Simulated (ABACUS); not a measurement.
**Energy of GaSb along an even scaling of the cell**

System: GaSb (F-43m, 2 atoms in the cell).
Method: Kohn-Sham DFT of a periodic cell, RPBE, SG15 ONCV 1.2 PBE, no spin polarisation (ABACUS 3.10.1).

The 7 runs differ only in the geometry, by an even scaling of the cell at fixed fractional positions. The structure derives from an entry of the Crystallography Open Database.

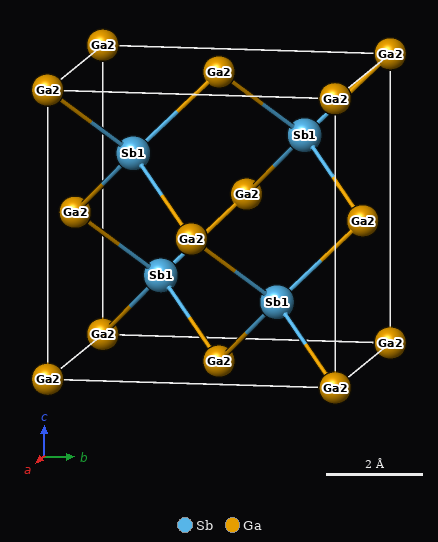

Figure 1. The structure of run 4 (ball-and-stick view of the cell 4 times as large as that of the calculation, set on its symmetry axes, seen slightly off an axis; atoms are numbered from 1 in the order of the input).

## Input of run 4
```python
"""ABACUS run from a structure file: ASE reads it, the script writes STRU, KPT and INPUT."""
import re
import subprocess
from ase.io import read
from ase.units import Bohr

atoms = read("POSCAR")
atoms = atoms[(-atoms.numbers).argsort(kind="stable")]  # ABACUS lists atoms element by element
pseudo = {'Sb': 'Sb_ONCV_PBE-1.2.upf', 'Ga': 'Ga_ONCV_PBE-1.2.upf'}
orbital = {}
magmoms = None
kmesh = [6, 6, 6]
params = {
    'suffix': 'GaSb',
    'calculation': 'scf',
    'basis_type': 'pw',
    'pseudo_dir': './',
    'symmetry': 1,
    'dft_functional': 'GGA_X_RPBE+GGA_C_PBE',
    'ecutwfc': 81,
    'pseudo_rcut': 10,
    'nspin': 1,
    'nbands': 18,
    'ks_solver': 'dav',
    'smearing_method': 'fd',
    'smearing_sigma': 0.00367493,
    'scf_thr': 1e-08,
    'scf_nmax': 100,
    'mixing_type': 'broyden',
    'mixing_beta': 0.7,
    'cal_force': 1,
    'cal_stress': 1,
    'kpar': 4,
}

symbols = atoms.get_chemical_symbols()
elements = list(dict.fromkeys(symbols))
lines = ["ATOMIC_SPECIES"] + [f"{e} {atoms.get_masses()[symbols.index(e)]:.4f} {pseudo[e]}" for e in elements]
if orbital:
    lines += ["", "NUMERICAL_ORBITAL"] + [orbital[e] for e in elements]
lines += ["", "LATTICE_CONSTANT", f"{1 / Bohr:.10f}", "", "LATTICE_VECTORS"]
lines += [" ".join(f"{x:.10f}" for x in v) for v in atoms.cell]
lines += ["", "ATOMIC_POSITIONS", "Direct"]
for e in elements:
    lines += ["", e, "0.0", str(symbols.count(e))]
    for i, p in enumerate(atoms.get_scaled_positions(wrap=False)):
        if symbols[i] == e:
            mag = "" if magmoms is None else " mag " + " ".join(str(x) for x in (magmoms[i] if isinstance(magmoms[i], list) else [magmoms[i]]))
            lines.append(" ".join(f"{x:.10f}" for x in p) + " 1 1 1" + mag)
open("STRU", "w").write("\n".join(lines) + "\n")
open("KPT", "w").write("K_POINTS\n0\nGamma\n%d %d %d 0 0 0\n" % tuple(kmesh))
open("INPUT", "w").write("INPUT_PARAMETERS\n" + "".join(f"{k:<20s}{v}\n" for k, v in params.items()))

done = subprocess.run(['mpirun', '-np', '4', 'abacus'])
if done.returncode:
    raise SystemExit(done.returncode)
log = open("OUT.GaSb/running_scf.log").read()
print("final energy (eV):", re.findall(r"FINAL_ETOT_IS (\S+)", log))
```

## File POSCAR of run 4
```
GaSb
1.0
    0.0000000000      3.0590000000      3.0590000000
    3.0590000000      0.0000000000      3.0590000000
    3.0590000000      3.0590000000      0.0000000000
Sb Ga
1 1
Direct
    0.7500000000      0.7500000000      0.7500000000
    0.0000000000      0.0000000000      0.0000000000
```

## File INPUT of run 4
```
INPUT_PARAMETERS
suffix              GaSb
calculation         scf
basis_type          pw
pseudo_dir          ./
symmetry            1
dft_functional      GGA_X_RPBE+GGA_C_PBE
ecutwfc             81
pseudo_rcut         10
nspin               1
nbands              18
ks_solver           dav
smearing_method     fd
smearing_sigma      0.00367493
scf_thr             1e-08
scf_nmax            100
mixing_type         broyden
mixing_beta         0.7
cal_force           1
cal_stress          1
kpar                4
```

## File STRU of run 4
```
ATOMIC_SPECIES
Sb 121.7600 Sb_ONCV_PBE-1.2.upf
Ga 69.7230 Ga_ONCV_PBE-1.2.upf

LATTICE_CONSTANT
1.8897261258

LATTICE_VECTORS
0.0000000000 3.0590000000 3.0590000000
3.0590000000 0.0000000000 3.0590000000
3.0590000000 3.0590000000 0.0000000000

ATOMIC_POSITIONS
Direct

Sb
0.0
1
0.7500000000 0.7500000000 0.7500000000 1 1 1

Ga
0.0
1
0.0000000000 0.0000000000 -0.0000000000 1 1 1
```

## File KPT of run 4
```
K_POINTS
0
Gamma
6 6 6 0 0 0
```

Command:
```bash
OMP_NUM_THREADS=1 python run_abacus.py > log
```

Run 5 differs from it as follows:
```diff
-    0.0000000000      3.0590000000      3.0590000000
-    3.0590000000      0.0000000000      3.0590000000
-    3.0590000000      3.0590000000      0.0000000000
+    0.0000000000      3.0792588685      3.0792588685
+    3.0792588685      0.0000000000      3.0792588685
+    3.0792588685      3.0792588685      0.0000000000
-0.0000000000 3.0590000000 3.0590000000
-3.0590000000 0.0000000000 3.0590000000
-3.0590000000 3.0590000000 0.0000000000
+0.0000000000 3.0792588685 3.0792588685
+3.0792588685 0.0000000000 3.0792588685
+3.0792588685 3.0792588685 0.0000000000
```

## Results, with one run withheld

| run | volume per atom (Å³) | free energy per atom, from the lowest run given (meV) | pressure (GPa) | gap on the mesh (eV) |
| --- | --- | --- | --- | --- |
| 1 | 26.907 | 97.87 | 8.39 | 0.58 |
| 2 | 27.480 | 71.12 | 6.81 | 0.42 |
| 3 | 28.052 | 48.55 | 5.43 | 0.27 |
| 4 | 28.625 | 30.71 | 4.21 | 0.13 |
| 5 | 29.197 | ? | ? | ? |
| 6 | 29.770 | 6.75 | 2.16 | 0.00 |
| 7 | 30.342 | 0.00 | 1.24 | 0.00 |

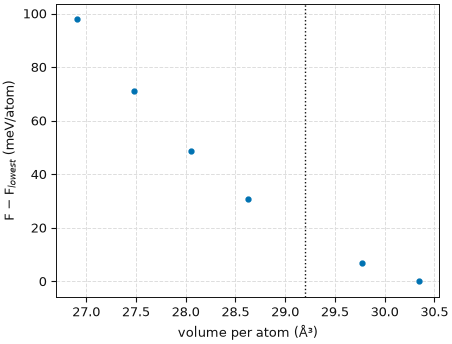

Figure 2. Free energy per atom of the runs given; the dotted line marks run 5.

What should run 5 give?

A cubic polynomial in V^(−2/3) (the Birch–Murnaghan form), fitted to the 6 runs given, misses them by at most 0.17 meV per atom. With x = V^(−2/3) − 0.10721 Å⁻², it reads F = 34.667 + 11738 x + 8.5885e+05 x² − 5.2727e+06 x³ (meV per atom). At run 5 it gives 16.83 meV per atom, and the run itself gives 16.88. The slope of the fit gives a pressure −dF/dV of 3.35 GPa there, and the run prints 3.15 GPa. The two needn't agree exactly: the fit is approximate, and the printed stress is taken on a finite basis. The fit has no minimum inside this range. The gap on the mesh lies between 0.00 eV (run 5) and 0.58 eV (run 1); run 5 has 0.00 eV. These are gaps of this functional on this mesh, which can miss the band edges; they aren't the measured gap.

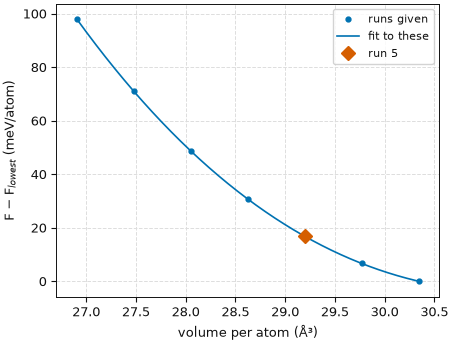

Figure 3. The fit and the withheld run.

## Some lines of the output (run 5)
```
[...]
                             Volume (A^3) = 58.394
 E_Fermi        0.6727649487         9.1534367164
 E_Fermi        0.6741548436         9.1723472077
 E_Fermi        0.6764055385         9.2029694820
 E_Fermi        0.6788740498         9.2365553020
 E_Fermi        0.6791528372         9.2403483987
 E_Fermi        0.6794709252         9.2446762084
 E_Fermi        0.6794688022         9.2446473231
 E_KS(sigma->0) -272.5539662860      -3708.2869539901
 E_Fermi        0.6795027036         9.2451085760
 final etot is -3708.2874822 eV
 EFERMI = 9.245108576 eV
 TOTAL-PRESSURE: 31.535526 KBAR
 !FINAL_ETOT_IS -3708.2874822257731466 eV
```

Run times: 7 timed runs behind this (RPBE equation of state; inputs of 2 atoms) needed 10 to 18 s of wall time each (median 14 s), on 4 MPI ranks of Intel Xeon Platinum 8259CL (Skylake/Cascade Lake). The hosts were shared with other jobs.
